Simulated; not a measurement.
## Single-point calculation, with input and output: AlSn₄

System: AlSn₄ (Pm-3m, 5 atoms in the cell).
Method: DFT, PBE, plane waves, PAW, no spin polarisation.

The structure was made by a generator, so it may or may not be a known phase. Figures and captions count atoms from 1; the log counts them from 0 in places.

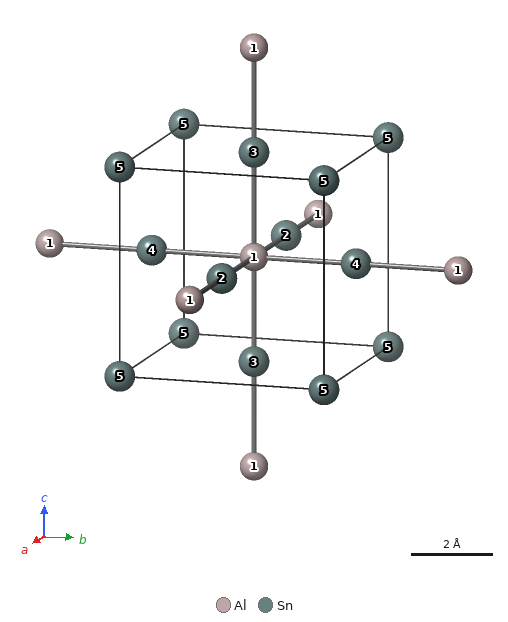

Fig. 1: The structure (ball-and-stick view of the cell of the calculation, seen slightly off an axis; bonded neighbours outside the cell are drawn too; atoms are numbered from 1 in the order of the input). An atom can appear more than once, as a periodic image.

## Summary

```tsv
quantity	value
outcome	converged
space group (tolerance 0.01 Å)	Pm-3m (221)
electrons treated	59
free energy	−24632.2214 eV
Fermi energy	7.869 eV
gap on the k-point mesh	none (metallic)
pressure	0.13 GPa
largest force (length of the vector)	under 0.001 eV/Å
hardware	1 thread of Intel Xeon @ 2.60GHz (Ice Lake), 24 GiB of memory available, shared host
wall time	2.8 s
peak memory	0.45 GiB
```

## Remarks

Settings chosen away from the usual ones: kpoints.mp_grid.grid set to [4, 4, 4] (from [8, 8, 8]); scf.occupations.method set to methfessel_paxton (from gaussian); scf.occupations.width set to 0.025 (from 0.1); basis.ecutwfc set to 450 eV (from 420). These settings are looser than, or depart from, a standard set-up, so the numbers are not reference values for this system.

## Input file
```yaml
crystal:
  lattice:
    - [5.3257183433, 0.0, 0.0]
    - [0.0, 5.3257183433, 0.0]
    - [0.0, 0.0, 5.3257183433]
  atoms:
    - { symbol: Al, position: [0.5, 0.5, 0.5] }
    - { symbol: Sn, position: [0.0, 0.5, 0.5] }
    - { symbol: Sn, position: [0.5, 0.5, 0.0] }
    - { symbol: Sn, position: [0.5, 0.0, 0.5] }
    - { symbol: Sn, position: [0.0, 0.0, 0.0] }
basis:
  ecutwfc: "450 eV"
kpoints:
  mp_grid: { grid: [4, 4, 4] }
hamiltonian:
  xc: pbe
scf:
  occupations: { method: methfessel_paxton, width: 0.025 }
output:
  forces: true
  eigenvalues: true
  stress: true
```

Run as:
```bash
dft run input.yaml --threads 1 --pin off --max-ram 2560MiB --backend cpu --events-out ev --progress --plain --runs-dir out
```

## What the program printed
```
Engine: dft, x86_64-unknown-linux-gnu
Pseudopotentials: kind: paw
Pseudopotential: Al, paw, valence charge 3, recommended cutoff 420 eV (normal), Al.paw
Pseudopotential: Sn, paw, valence charge 14, recommended cutoff 420 eV (normal), Sn.paw
Functional definition: PBE
  parameter kappa = 0.804
  parameter beta = 0.06672455060314922
  exchange = pbe_x(kappa = kappa, mu = beta*pi^2/3)
  correlation = pbe_c(beta = beta)
Crystal: 5 atoms, lattice volume = 151.055 Å³
Basis set: ecut = 450 eV, 3239 PW (Γ), exchange–correlation on 80×80×80 points (8 copies of the dense FFT grid, shifted against one another)
Bands: 36, of which v1, the nominal top of the filled ones, is band 30 counted from 1 (29 counted from 0)
Symmetry: 48 space group operations
Space group: Pm-3m (ITA 221), of the structure as read, at distance tolerance 5.3e-5 Å
k-points: 10 of 64
Non-local potential: Al, projectors of the file, l = 0: 2, l = 1: 2, l = 2: 1
Non-local potential: Sn, projectors of the file, l = 0: 2, l = 1: 2, l = 2: 2, l = 3: 2
PAW form: soft (Blöchl's): semilocal exchange-correlation on the pseudo side does not see the compensation charge
PAW one-centre angular grid: Al, 110 points (default); XC on 64 Gauss nodes
PAW one-centre angular grid: Sn, 590 points (default); XC on 64 Gauss nodes
Initial density: superposition of atomic densities (neutral atoms: chi_scale 0, normalization atom), corrected by the library's trained network
Initial wavefunctions: pseudopotential atomic-orbital guess
Functional: x = pbe(κ = 0.804, μ = 0.2195149727645171), c = pbe(β = 0.06672455060314922)
SCF iter   1: F=—  HF=-24632.228682 eV  |F-HF|=—  |Δ(HF+E_count)|=         —  Δρ=2.11e-3  dr2=1.83e-2  ethr=1.77e-3  ⟨swp⟩=8.1  Hψ=1598  notcnv=0
preconditioner: auto → Resta (q_TF=auto, 2.333 Å⁻¹)  ε∞=2.7  [insulator: Δε(μ)=0.037 eV  Ē_g=17.882 eV  σ=0.025 eV  W_gap=0.82  n_scr=26 (ndim 8)  ℏωp=23.2 eV  f_vac=0.000  D(μ)=10.65/eV (n_scr^D=122)  ε∞_Penn≈2.7]
SCF iter   2: F=—  HF=-24632.221962 eV  |F-HF|=—  |Δ(HF+E_count)|=   6.72e-3  S|Δr|=    0.00e0  Δρ=1.11e-3  dr2=4.07e-3  ethr=3.10e-5  ⟨swp⟩=3.1  Hψ=731  notcnv=0  defer=16
SCF iter   3: F=—  HF=-24632.221472 eV  |F-HF|=—  |Δ(HF+E_count)|=   4.90e-4  S|Δr|=    0.00e0  Δρ=4.17e-4  dr2=3.22e-4  ethr=6.90e-6  ⟨swp⟩=2.9  Hψ=604  notcnv=0  defer=8
automatic band count: iteration 3 solves 35 bands in place of 36: the levels show a gap, and the empty bands left out lie too high to hold charge; the band table lists the bands solved (type scf.n_extra_bands for more)
SCF iter   4: F=—  HF=-24632.221386 eV  |F-HF|=—  |Δ(HF+E_count)|=   8.64e-5  S|Δr|=    0.00e0  Δρ=1.46e-4  dr2=5.35e-5  ethr=5.46e-7  ⟨swp⟩=2.1  Hψ=582  notcnv=0  defer=8
SCF iter   5: F=—  HF=-24632.221408 eV  |F-HF|=—  |Δ(HF+E_count)|=   2.22e-5  S|Δr|=    0.00e0  Δρ=3.26e-5  dr2=1.89e-6  ethr=9.06e-8  ⟨swp⟩=3.0  Hψ=603  notcnv=0  defer=8
SCF iter   6: F=—  HF=-24632.221408 eV  |F-HF|=—  |Δ(HF+E_count)|=   2.29e-7  S|Δr|=    0.00e0  Δρ=7.08e-6  dr2=1.17e-7  ethr=3.20e-9  ⟨swp⟩=2.0  Hψ=584  notcnv=0  defer=8
SCF iter   7: F=-24632.221408 eV  HF=-24632.221408 eV  |F-HF|=3.73e-9  |Δ(HF+E_count)|=   4.18e-9  S|Δr|=    0.00e0  Δρ=2.17e-6  dr2=9.65e-9  ethr=1.69e-10  ⟨swp⟩=8.4  Hψ=1391  notcnv=0
SCF 1 converged in 7 iterations: F = -24632.221408 eV  dr2 = 9.65e-9
  greatest PAW one-centre occupation: 0.991 electrons in one spin orbital (limit 2), on the Sn atom at site 2 (counted from 0), in its partial waves of l = 2
```

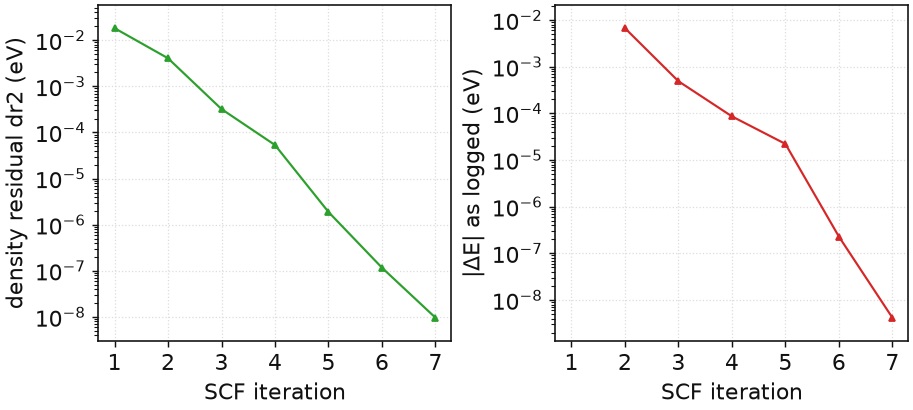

Fig. 2: Convergence of the self-consistent field: density residual dr2 and size of the energy change against the SCF iteration. The residual falls at every step.

```
SCF converged after 7 iterations
Stability not checked: this state was not tested for a lower state beside it, because cold or Methfessel-Paxton smearing, or corrected tetrahedra, fill the levels in a way that the test cannot read (fill_not_monotonic; see scf.lower_state_search)
Free energy (F): -24632.221408 eV
Harris-Foulkes:  -24632.221408 eV  (|F-HF|=3.73e-9)
Internal energy: -24632.220994 eV  (E = F + TS)
E sigma→0 (E₀):  -24632.221305 eV
Entropy (-TS):   -0.000414 eV (-0.083 meV/atom)
Fermi energy:    7.868901 eV
--- Per-component energies (eV) ---
  E_band       = -471.154540
  E_kinetic    = 763.752989
  E_local      = -4076.815186  (includes V_loc(G=0)·N_el)
  E_nonlocal   = -120.151953
  E_hartree    = 2393.542016
  E_xc         = -1568.427013
  E_vxc        = -410.241692  (∫ρ·V_xc dr)
  E_paw        = -17006.413975  (= ΣΔE_a)
  E_vpaw       = -1414.778764  (= ΣTr[D̂ρ^β])
  E_aug_tail   = -0.000004  (compensation charges beyond the density's cutoff)
  E_ewald      = -5017.707869
  E_smearing   = -0.000414  (= −TS)
  E_closure    = -0.000000  (closes the sum)
  Σ components = -24632.221408   (vs F -24632.221408, Δ=0.00e0)
--- Forces (eV/Å), atoms counted from 1 ---
  atom   1  Al     0.00000000    -0.00000000     0.00000000
  atom   2  Sn     0.00000000     0.00000000     0.00000000
  atom   3  Sn     0.00000000     0.00000000    -0.00000000
  atom   4  Sn    -0.00000000    -0.00000000    -0.00000000
  atom   5  Sn     0.00000000    -0.00000000    -0.00000000
  max |Σ_I F_I| component: 3.04e-29 eV/Å
--- Stress (GPa, compression-positive) ---
        0.125475       0.000000       0.000000
        0.000000       0.125475       0.000000
        0.000000       0.000000       0.125475
  P = ⅓ Tr σ = 0.1255 GPa (1.255 kbar)
--- Band table (eV; the first three rows and the last of 10) ---
  k-point 0: bands = ["-13.5989", "-13.5989", "-13.5989", "-13.5867", "-13.5867", "-13.5711", "-13.5461", "-13.5461", "-13.5210", "-13.5210", "-13.5210", "-13.5145", "-13.5140", "-13.5140", "-13.5140", "-13.4959", "-13.4959", "-13.4386", "-13.4386", "-13.4386", "-2.2490", "1.9315", "2.1556", "2.1556", "4.1768", "4.1768", "4.1768", "8.0926", "8.0926", "8.0926", "8.3259", "9.3973", "9.3973", "9.3973", "12.1778"]
  k-point 1: bands = ["-13.5978", "-13.5894", "-13.5894", "-13.5835", "-13.5823", "-13.5612", "-13.5494", "-13.5426", "-13.5274", "-13.5274", "-13.5206", "-13.5193", "-13.5154", "-13.5060", "-13.5060", "-13.5036", "-13.4974", "-13.4508", "-13.4508", "-13.4386", "-1.9560", "0.7431", "2.1420", "2.2128", "4.4458", "4.4458", "5.5238", "6.9793", "7.4615", "7.4615", "8.5759", "9.2207", "9.2207", "10.2130", "11.4029"]
  k-point 2: bands = ["-13.5967", "-13.5800", "-13.5767", "-13.5751", "-13.5751", "-13.5539", "-13.5469", "-13.5411", "-13.5411", "-13.5361", "-13.5273", "-13.5199", "-13.5173", "-13.5157", "-13.4989", "-13.4794", "-13.4794", "-13.4789", "-13.4789", "-13.4386", "-1.3932", "-0.3903", "2.2734", "2.3137", "4.8576", "4.8576", "5.3480", "6.6273", "6.6273", "8.0293", "8.9402", "9.2329", "9.7284", "9.7284", "10.5935"]
  k-point 9: bands = ["-13.5847", "-13.5847", "-13.5810", "-13.5810", "-13.5810", "-13.5574", "-13.5482", "-13.5482", "-13.5482", "-13.5287", "-13.5287", "-13.5287", "-13.5209", "-13.5209", "-13.4734", "-13.4734", "-13.4734", "-13.4616", "-13.4616", "-13.4616", "0.6930", "0.6930", "0.6930", "0.9395", "1.4827", "4.5607", "4.5607", "4.5607", "10.0004", "10.0004", "11.5532", "11.5532", "11.5532", "11.9056", "11.9056"]
```
